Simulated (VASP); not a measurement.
# A VASP study of BaY (PW91): structure first, properties next, part 3 of 7

Wanted: the relaxed cell of BaY and its properties. The cell is invented: other elements were put on sites of a known structure type. It may not be a known or stable phase.

VASP 6.6.1, plane waves and PAW; the level of theory is named at each step.

Still holding for the runs below: The k-mesh is coarse for a metal.

So far. Step 2 (Rough relaxation of the start cell): It ends with a largest force of 0.037 eV/Å and a pressure of 0.04 GPa. Step 3 (Full relaxation (PW91)): It ends with a largest force of 0.003 eV/Å and a pressure of -0.01 GPa.

**4. Second relaxation**

Level of this step: PW91; plane waves and PAW (Ba_sv, Y_sv); invented cell (VASP).

The basis stayed that of the start cell while the cell moved. A rerun from the cell reached resets it; the error of the finite cutoff stays.

INCAR reads:

```
SYSTEM = BaY
PREC = Accurate
ENCUT = 400
EDIFF = 1E-06
NELM = 100
ISMEAR = 1
SIGMA = 0.2
LREAL = .FALSE.
ALGO = Normal
GGA = 91
NBANDS = 27
LORBIT = 11
LWAVE = .FALSE.
LCHARG = .FALSE.
KPAR = 2
IBRION = 2
NSW = 60
ISIF = 3
EDIFFG = -0.01
```

POSCAR reads:

```
BaY
1.0
    5.4572138773      0.0000000000      0.0000000000
    0.0000000000      5.4572138773      0.0000000000
    0.0000000000      0.0000000000      5.7319970692
Ba Y
2 2
Direct
    0.5000000000      0.0000000000      0.4995906171
    0.0000000000      0.5000000000      0.5004093829
    0.0000000000      0.0000000000      0.0000000000
    0.5000000000      0.5000000000      0.0000000000
```

KPOINTS reads:

```
Automatic mesh
0
Gamma
5 5 5
0 0 0
```

Potentials, in the order of the species: Ba_sv and Y_sv (PBE family, release 64).

On the command line:

```bash
> mpirun -np 2 vasp_std
```

What it wrote:

```text
[... set-up lines as in an earlier step ...]
 entering main loop
       N       E                     dE             d eps       ncg     rms          rms(c)
DAV:   1     0.242436227811E+03    0.24244E+03   -0.17198E+04   972   0.114E+03
DAV:   2     0.552881061190E+00   -0.24188E+03   -0.23825E+03  1384   0.268E+02
DAV:   3    -0.165296379814E+02   -0.17083E+02   -0.16690E+02  1493   0.558E+01
DAV:   4    -0.173317117389E+02   -0.80207E+00   -0.79474E+00  1488   0.105E+01
DAV:   5    -0.173480759822E+02   -0.16364E-01   -0.16334E-01  1397   0.148E+00    0.209E+01
DAV:   6    -0.154421084090E+02    0.19060E+01   -0.87904E+00  1199   0.661E+00    0.152E+01
DAV:   7    -0.154367825705E+02    0.53258E-02   -0.12408E+00  1392   0.318E+00    0.741E+00
DAV:   8    -0.154492295596E+02   -0.12447E-01   -0.16189E-01  1369   0.170E+00    0.110E+00
DAV:   9    -0.154484603545E+02    0.76921E-03   -0.25862E-02  1296   0.502E-01    0.341E-01
DAV:  10    -0.154475608218E+02    0.89953E-03   -0.42004E-03  1198   0.272E-01    0.144E-01
DAV:  11    -0.154475684875E+02   -0.76657E-05   -0.67592E-04  1312   0.116E-01    0.450E-02
DAV:  12    -0.154475660518E+02    0.24357E-05   -0.40656E-05  1364   0.289E-02    0.160E-02
DAV:  13    -0.154475678950E+02   -0.18432E-05   -0.22490E-06  1016   0.636E-03    0.116E-02
DAV:  14    -0.154475666307E+02    0.12643E-05   -0.40695E-06   935   0.861E-03    0.230E-03
DAV:  15    -0.154475663846E+02    0.24610E-06   -0.32541E-07   606   0.352E-03
   1 F= -.15447566E+02 E0= -.15447923E+02  d E =-.154476E+02
 curvature:   0.00 expect dE= 0.000E+00 dE for cont linesearch  0.000E+00
 trial: gam= 0.00000 g(F)=  0.140E-05 g(S)=  0.416E-05 ort = 0.000E+00 (trialstep = 0.100E+01)
 search vector abs. value=  0.556E-05
 reached required accuracy - stopping structural energy minimisation
```

Elapsed: 56 s, on 2 MPI ranks of AMD EPYC 7R43, shared host; peak memory 0.43 GiB; 1.8 min of CPU time.

From OUTCAR (step 4):

```text
  LATTYP: Found a simple tetragonal cell.
 ALAT       =     5.4572138773
 C/A-ratio  =     1.0503522856

 Found     18 irreducible k-points:

   ENCUT  =  400.0 eV  29.40 Ry    5.42 a.u.   8.90  8.90  9.35*2*pi/ulx,y,z

   NELECT =      42.0000    total number of electrons

 E-fermi :   2.5123

 k-point     1 :       0.0000    0.0000    0.0000
  band No.  band energies     occupation
    ...
     19       1.2698      2.00000
     20       1.4323      2.00000
     21       1.8897      2.00010
     22       1.8897      2.00010
     23       1.9776      2.00103
     24       4.1589     -0.00000
     25       4.2238     -0.00000
     26       4.2238     -0.00000
     27       4.7211     -0.00000

 k-point     2 :       0.2000    0.0000    0.0000
  band No.  band energies     occupation
    ...
     19       1.5368      2.00000
     20       1.5562      2.00000
     21       2.0459      2.00475
     22       2.0730      2.00805
     23       2.1781      2.03968
     24       3.8845     -0.00000
     25       4.2103     -0.00000
     26       4.2277     -0.00000
     27       4.3377     -0.00000

  Total       -0.0130679     -0.0130679     -0.0018908      0.0000000      0.0000000     -0.0000000
  in kB       -0.1226503     -0.1226503     -0.0177467      0.0000000      0.0000000     -0.0000000
  external PRESSURE =      -0.0876824 kB  Pullay stress =       0.0000000 kB

  energy-cutoff  :      400.00
  volume of cell :      170.71
      direct lattice vectors                 reciprocal lattice vectors
     5.457213877  0.000000000  0.000000000     0.183243689  0.000000000  0.000000000
     0.000000000  5.457213877  0.000000000     0.000000000  0.183243689  0.000000000
     0.000000000  0.000000000  5.731997069     0.000000000  0.000000000  0.174459266

 POSITION                                       TOTAL-FORCE (eV/Angst)
 -----------------------------------------------------------------------------------
      2.72861      0.00000      2.86365        -0.000000     -0.000000      0.003806
      0.00000      2.72861      2.86835        -0.000000      0.000000     -0.003806
      0.00000      0.00000      0.00000        -0.000000      0.000000      0.000000
      2.72861      2.72861      0.00000         0.000000     -0.000000      0.000000
 -----------------------------------------------------------------------------------
    total drift:                                0.000000      0.000000      0.000000

  FREE ENERGIE OF THE ION-ELECTRON SYSTEM (eV)
  ---------------------------------------------------
  free  energy   TOTEN  =       -15.4475663846 eV

  energy  without entropy=      -15.4486362624  energy(sigma->0) =      -15.44792301

[... 7 parts as in an earlier step ...]

[... 6 further parts left out ...]
```

CONTCAR:

```
BaY
   1.00000000000000
     5.4572138773000001    0.0000000000000000    0.0000000000000000
     0.0000000000000000    5.4572138773000001    0.0000000000000000
     0.0000000000000000    0.0000000000000000    5.7319970692000002
  Ba              Y
     2     2
Direct
     0.5000000000000000    0.0000000000000000    0.4995906170999973
     0.0000000000000000    0.5000000000000000    0.5004093829000027
     0.0000000000000000    0.0000000000000000    0.0000000000000000
     0.5000000000000000    0.5000000000000000    0.0000000000000000
```

Little changed from the start: no atom moved by 0.005 Å and no cell edge by 0.1 %.

Numbers from this step:

```
pressure                        : -0.008768 GPa
SCF cycles over all ionic steps : 15
```

It ends with a largest force of 0.004 eV/Å and a pressure of -0.01 GPa. The volume moved by under 0.01 %: the run met its threshold at the first step.

**5. Density, ELF and potential (PW91)**

The relaxed cell gets a fresh self-consistent run, on a basis set for its own volume, to fix the density and to check the remaining stress.

INCAR: that of step 4 with these lines changed.

```diff
@@ -13,7 +13,5 @@
 LWAVE = .FALSE.
-LCHARG = .FALSE.
-KPAR = 2
-IBRION = 2
-NSW = 60
-ISIF = 3
-EDIFFG = -0.01
+LCHARG = .TRUE.
+ISIF = 2
+LELF = .TRUE.
+LVHAR = .TRUE.
```

POSCAR is that of step 4.

KPOINTS is that of step 4.

On the command line:

```bash
> mpirun -np 2 vasp_std
```

What it wrote:

```text
[banner, memory and clock lines left out]
running    2 mpi-ranks, on    1 nodes
 distrk:  each k-point on    2 cores,    1 groups
 distr:  one band on    1 cores,    2 groups

 POSCAR found type information on POSCAR BaY
 POSCAR found :  2 types and       4 ions
 [... a notice as in an earlier step ...]

 LDA part: xc-table for (Slater(with rela. corr.)+CA(PZ))
 , standard interpolation
|                                                                             |
|           W    W    AA    RRRRR   N    N  II  N    N   GGGG   !!!           |
|           W    W   A  A   R    R  NN   N  II  NN   N  G    G  !!!           |
|           W    W  A    A  R    R  N N  N  II  N N  N  G       !!!           |
|           W WW W  AAAAAA  RRRRR   N  N N  II  N  N N  G  GGG   !            |
|           WW  WW  A    A  R   R   N   NN  II  N   NN  G    G                |
|           W    W  A    A  R    R  N    N  II  N    N   GGGG   !!!           |
|                                                                             |
|     The number of bands has been changed from the values supplied in        |
|     The orbitals not found in the WAVECAR file will be initialized with     |
|     random numbers, which is usually adequate. For correlated               |
|     calculations, however, you should redo the groundstate calculation.     |
|     I found NBANDS = 27. Now, NBANDS = 28.                                  |
|                                                                             |

 POSCAR, INCAR and KPOINTS ok, starting setup
 FFT: planning ... GRIDC
 FFT: planning ... GRID_SOFT
 FFT: planning ... GRID
 WAVECAR not read
 entering main loop
       N       E                     dE             d eps       ncg     rms          rms(c)
DAV:   1     0.237475126278E+03    0.23748E+03   -0.16992E+04  1016   0.110E+03
DAV:   2    -0.433240880011E-02   -0.23748E+03   -0.23292E+03  1432   0.258E+02
DAV:   3    -0.165203131881E+02   -0.16516E+02   -0.16051E+02  1500   0.536E+01
DAV:   4    -0.173311751596E+02   -0.81086E+00   -0.80718E+00  1552   0.100E+01
DAV:   5    -0.173479636884E+02   -0.16789E-01   -0.16776E-01  1348   0.137E+00    0.209E+01
DAV:   6    -0.154485785658E+02    0.18994E+01   -0.76786E+00  1260   0.638E+00    0.151E+01
DAV:   7    -0.154354590220E+02    0.13120E-01   -0.11211E+00  1432   0.301E+00    0.750E+00
DAV:   8    -0.154488680642E+02   -0.13409E-01   -0.13890E-01  1320   0.162E+00    0.953E-01
DAV:   9    -0.154482051009E+02    0.66296E-03   -0.17948E-02  1336   0.446E-01    0.338E-01
DAV:  10    -0.154475821612E+02    0.62294E-03   -0.27507E-03  1280   0.235E-01    0.137E-01
DAV:  11    -0.154475663212E+02    0.15840E-04   -0.63804E-04  1308   0.112E-01    0.355E-02
DAV:  12    -0.154475669655E+02   -0.64432E-06   -0.36371E-05  1488   0.230E-02    0.216E-02
DAV:  13    -0.154475669420E+02    0.23563E-07   -0.51131E-06  1260   0.119E-02
   1 F= -.15447567E+02 E0= -.15447924E+02  d E =0.107051E-02
```

Wall time 57 s (2 MPI ranks); peak memory 0.32 GiB; 1.9 min of CPU time.

Parts of OUTCAR (step 5):

```text
   k-points           NKPTS =     18   k-points in BZ     NKDIM =     18   number of bands    NBANDS=     28

   NELECT =      42.0000    total number of electrons

 E-fermi :   2.5123

 k-point     1 :       0.0000    0.0000    0.0000
  band No.  band energies     occupation
    ...
     19       1.2698      2.00000
     20       1.4323      2.00000
     21       1.8897      2.00010
     22       1.8897      2.00010
     23       1.9776      2.00103
     24       4.1589     -0.00000
     25       4.2239     -0.00000
     26       4.2239     -0.00000
     27       4.7211     -0.00000
     28       4.8569     -0.00000

  Total       -0.0270545     -0.0270545     -0.0165654      0.0000000     -0.0000000     -0.0000000
  in kB       -0.2539235     -0.2539235     -0.1554768      0.0000000     -0.0000000     -0.0000000
  external PRESSURE =      -0.2211079 kB  Pullay stress =       0.0000000 kB

 POSITION                                       TOTAL-FORCE (eV/Angst)
 -----------------------------------------------------------------------------------
      2.72861      0.00000      2.86365        -0.000000      0.000000      0.003809
      0.00000      2.72861      2.86835         0.000000      0.000000     -0.003809
      0.00000      0.00000      0.00000         0.000000      0.000000      0.000000
      2.72861      2.72861      0.00000         0.000000     -0.000000      0.000000
 -----------------------------------------------------------------------------------
    total drift:                                0.000000      0.000000      0.000000

  FREE ENERGIE OF THE ION-ELECTRON SYSTEM (eV)
  ---------------------------------------------------
  free  energy   TOTEN  =       -15.4475669420 eV

  energy  without entropy=      -15.4486374558  energy(sigma->0) =      -15.44792378

[... 9 parts as in an earlier step ...]

[... 7 further parts left out ...]
```

This step gave:

* SCF cycles: 13
* bands: 28
* pressure: -0.02211 GPa

Valence electrons inside each PAW sphere by angular momentum. Sphere charges, by row:

```csv
atom,s (e),p (e),d (e),f (e),tot (e)
Ba1,2.074,5.51,0.443,0,8.028
Ba2,2.074,5.51,0.443,0,8.028
Y3,2.293,6.107,0.842,0.003,9.245
Y4,2.293,6.107,0.842,0.003,9.245
```

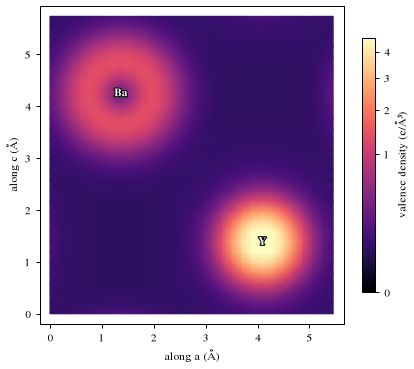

Valence density in the ac plane at fractional y = 0.000, with atoms of Ba and Y within 0.2 Å of it. It is the smooth field of the valence electrons, not physical close to the nuclei. The map starts off the cell's origin, so that atoms lie inside it. The colour scale is stretched toward low values.

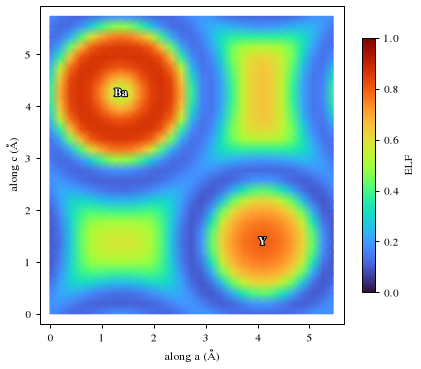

ELF in the ac plane at fractional y = 0.000, with atoms of Ba and Y within 0.2 Å of it. It is the smooth field of the valence electrons, not physical close to the nuclei. The map starts off the cell's origin, so that atoms lie inside it.

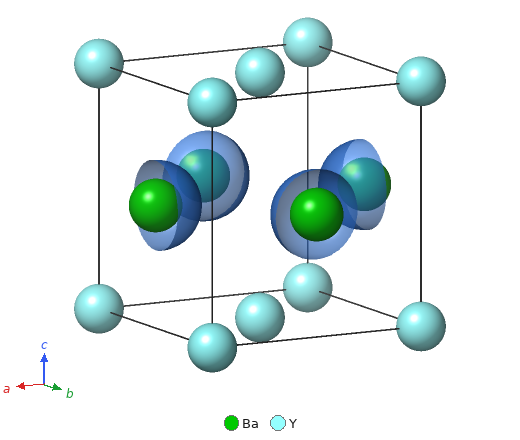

Surface of ELF = 0.79.

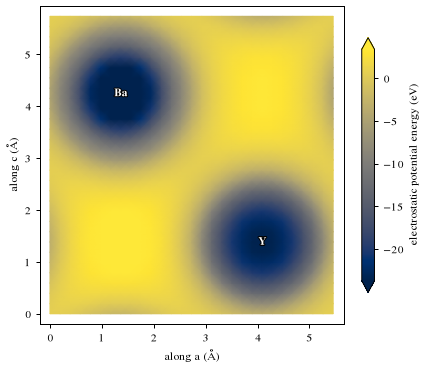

Electrostatic potential energy in the ac plane at fractional y = 0.000, with atoms of Ba and Y within 0.2 Å of it. With pseudopotentials it is smooth inside the atoms' cores, unlike the true potential. The map starts off the cell's origin, so that atoms lie inside it.

In this run the pressure is -0.02 GPa, small enough to go on.

**6. Band structure (PW91)**

Levels along the symmetry lines show where the bands peak and cross; KPOINTS_OPT computes them in the converged potential.

INCAR reads:

```
SYSTEM = BaY
PREC = Accurate
ENCUT = 400
EDIFF = 1E-06
NELM = 100
ISMEAR = 1
SIGMA = 0.2
LREAL = .FALSE.
ALGO = Normal
GGA = 91
NBANDS = 35
LORBIT = 11
LWAVE = .FALSE.
LCHARG = .FALSE.
KPAR = 2
```

POSCAR is that of step 5.

KPOINTS is that of step 5.

KPOINTS_OPT reads:

```
Line mode
16
Line-mode
Reciprocal
  0.00000000   0.00000000   0.00000000 GAMMA
  0.00000000   0.50000000   0.00000000 X

  0.00000000   0.50000000   0.00000000 X
  0.50000000   0.50000000   0.00000000 M

  0.50000000   0.50000000   0.00000000 M
  0.00000000   0.00000000   0.00000000 GAMMA

  0.00000000   0.00000000   0.00000000 GAMMA
  0.00000000   0.00000000   0.50000000 Z

  0.00000000   0.00000000   0.50000000 Z
  0.00000000   0.50000000   0.50000000 R

  0.00000000   0.50000000   0.50000000 R
  0.50000000   0.50000000   0.50000000 A

  0.50000000   0.50000000   0.50000000 A
  0.00000000   0.00000000   0.50000000 Z

  0.00000000   0.50000000   0.00000000 X
  0.00000000   0.50000000   0.50000000 R

  0.50000000   0.50000000   0.00000000 M
  0.50000000   0.50000000   0.50000000 A
```

On the command line:

```bash
> mpirun -np 2 vasp_std
```

What it wrote:

```text
[... set-up lines as in an earlier step ...]
 entering main loop
       N       E                     dE             d eps       ncg     rms          rms(c)
DAV:   1     0.219128720775E+03    0.21913E+03   -0.16458E+04  1268   0.881E+02
DAV:   2    -0.444885672814E+00   -0.21957E+03   -0.21172E+03  1625   0.221E+02
DAV:   3    -0.164862808502E+02   -0.16041E+02   -0.15715E+02  1829   0.458E+01
DAV:   4    -0.173169005236E+02   -0.83062E+00   -0.82825E+00  1848   0.941E+00
DAV:   5    -0.173478268241E+02   -0.30926E-01   -0.30914E-01  1722   0.158E+00    0.210E+01
DAV:   6    -0.154581229775E+02    0.18897E+01   -0.55787E+00  1497   0.511E+00    0.147E+01
DAV:   7    -0.154360388752E+02    0.22084E-01   -0.98304E-01  1845   0.249E+00    0.776E+00
DAV:   8    -0.154507743818E+02   -0.14736E-01   -0.15001E-01  1646   0.137E+00    0.812E-01
DAV:   9    -0.154483102055E+02    0.24642E-02   -0.21168E-02  1733   0.368E-01    0.409E-01
DAV:  10    -0.154475903793E+02    0.71983E-03   -0.24418E-03  1668   0.194E-01    0.209E-01
DAV:  11    -0.154475666425E+02    0.23737E-04   -0.71334E-04  1690   0.104E-01    0.556E-02
DAV:  12    -0.154475669314E+02   -0.28885E-06   -0.62927E-05  1919   0.188E-02    0.226E-02
DAV:  13    -0.154475671658E+02   -0.23439E-06   -0.66003E-06  1653   0.968E-03
   1 F= -.15447567E+02 E0= -.15447924E+02  d E =0.107027E-02
 Start KPOINTS_OPT (optional k-point list driver)
k-point batch [1-18\144]
       N       E                     dE             ncg
DAV:   1    -0.695464454734E+04   -0.13469E+05     1268
DAV:   2    -0.110267051525E+05   -0.40721E+04     1605
DAV:   3    -0.113482032730E+05   -0.32150E+03     1928
DAV:   4    -0.113655288886E+05   -0.17326E+02     1848
DAV:   5    -0.113660521745E+05   -0.52329E+00     1799
DAV:   6    -0.113660625588E+05   -0.10384E-01     1920
DAV:   7    -0.113660627909E+05   -0.23204E-03     1687
DAV:   8    -0.113660627967E+05   -0.57918E-05     1501
DAV:   9    -0.113660627968E+05   -0.14596E-06     1133
[...]
k-point batch [127-144\144]
       N       E                     dE             ncg
DAV:   1    -0.679917103433E+04   -0.23950E+05     1260
DAV:   2    -0.109322909536E+05   -0.41331E+04     1636
DAV:   3    -0.112775046387E+05   -0.34521E+03     2050
DAV:   4    -0.112926477831E+05   -0.15143E+02     1754
DAV:   5    -0.112930227722E+05   -0.37499E+00     1791
DAV:   6    -0.112930290416E+05   -0.62694E-02     1725
DAV:   7    -0.112930292207E+05   -0.17916E-03     1727
DAV:   8    -0.112930292243E+05   -0.35940E-05     1280
DAV:   9    -0.112930292245E+05   -0.12899E-06      925
```

It took 5.6 min on 2 MPI ranks; peak memory 0.49 GiB.

Parts of OUTCAR (step 6):

```text
   k-points           NKPTS =     18   k-points in BZ     NKDIM =     18   number of bands    NBANDS=     35

   NELECT =      42.0000    total number of electrons

 E-fermi :   2.5123

 k-point     1 :       0.0000    0.0000    0.0000
  band No.  band energies     occupation
    ...
     19       1.2698      2.00000
     20       1.4323      2.00000
     21       1.8897      2.00010
     22       1.8897      2.00010
     23       1.9776      2.00103
     24       4.1589     -0.00000
     25       4.2239     -0.00000
     26       4.2239     -0.00000
     27       4.7211     -0.00000
     28       4.8569     -0.00000
    ...

  Total       -0.0307725     -0.0307725     -0.0198693      0.0000000      0.0000000      0.0000000
  in kB       -0.2888188     -0.2888188     -0.1864857      0.0000000      0.0000000      0.0000000
  external PRESSURE =      -0.2547078 kB  Pullay stress =       0.0000000 kB

 POSITION                                       TOTAL-FORCE (eV/Angst)
 -----------------------------------------------------------------------------------
      2.72861      0.00000      2.86365        -0.000000      0.000000      0.003802
      0.00000      2.72861      2.86835         0.000000     -0.000000     -0.003802
      0.00000      0.00000      0.00000         0.000000      0.000000      0.000000
      2.72861      2.72861      0.00000         0.000000     -0.000000      0.000000
 -----------------------------------------------------------------------------------
    total drift:                                0.000000      0.000000      0.000000

  FREE ENERGIE OF THE ION-ELECTRON SYSTEM (eV)
  ---------------------------------------------------
  free  energy   TOTEN  =       -15.4475671658 eV

  energy  without entropy=      -15.4486374332  energy(sigma->0) =      -15.44792392

[... 9 parts as in an earlier step ...]

[... 7 further parts left out ...]
```

Within 0.02 Å the cell has space group P4/mmm; at a tight tolerance a small distortion makes it P4/nmm.

Numbers from this step:

```
bands    : 35
pressure : -0.02547 GPa
```

Electronic bands along the path, in eV, zero at the Fermi level; # counts the bands kept:

```csv
point,#1,#2,#3,#4,#5,#6,#7,#8
Γ,-3.70,-1.57,-1.24,-1.08,-0.62,-0.62,-0.53,1.65
X,-2.09,-2.09,-0.30,-0.30,0.30,0.30,0.45,0.45
M,-1.03,-1.03,-0.84,-0.84,0.25,0.25,0.56,0.56
Γ,-3.70,-1.57,-1.24,-1.08,-0.62,-0.62,-0.53,1.65
Z,-2.43,-1.67,-0.71,-0.27,0.01,0.30,0.30,0.67
R,-1.45,-1.45,-0.34,-0.34,0.24,0.24,0.57,0.57
A,-1.97,-1.97,-0.94,-0.94,0.76,0.76,0.98,0.98
Z,-2.43,-1.67,-0.71,-0.27,0.01,0.30,0.30,0.67
jump to X,-2.09,-2.09,-0.30,-0.30,0.30,0.30,0.45,0.45
R,-1.45,-1.45,-0.34,-0.34,0.24,0.24,0.57,0.57
jump to M,-1.03,-1.03,-0.84,-0.84,0.25,0.25,0.56,0.56
A,-1.97,-1.97,-0.94,-0.94,0.76,0.76,0.98,0.98
```

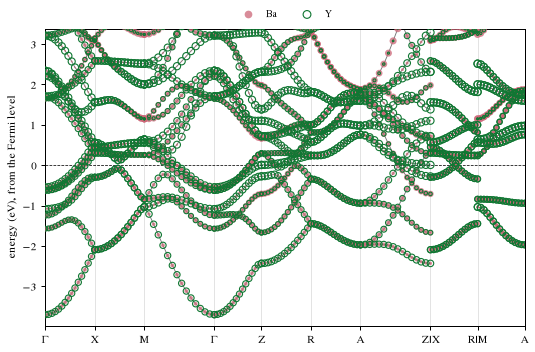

Electronic bands along the path; dots are coloured as in the legend, and their area grows with the weight.

There is no gap at this level.

(Continued in part 4 of 7.)

[Lines on the potential files, build, host, timing and source positions are cut from VASP's logs without a mark.]

[Logs are printed without paths, hosts, clocks, repeated set-up lines and the standing remarks that a program may print on its own settings, such as how far it seeks lower states.]

[Hosts, paths, dates, database ids (printed as entryN), source tags and the programs' standing remarks are cut or masked in the printed files.]

[A measured line is paired with the nearest computed mode of its activity, which favours agreement.]

[In band tables of VASP the shares of atoms and orbitals are scaled to a sum of 1 inside the atoms' spheres.]
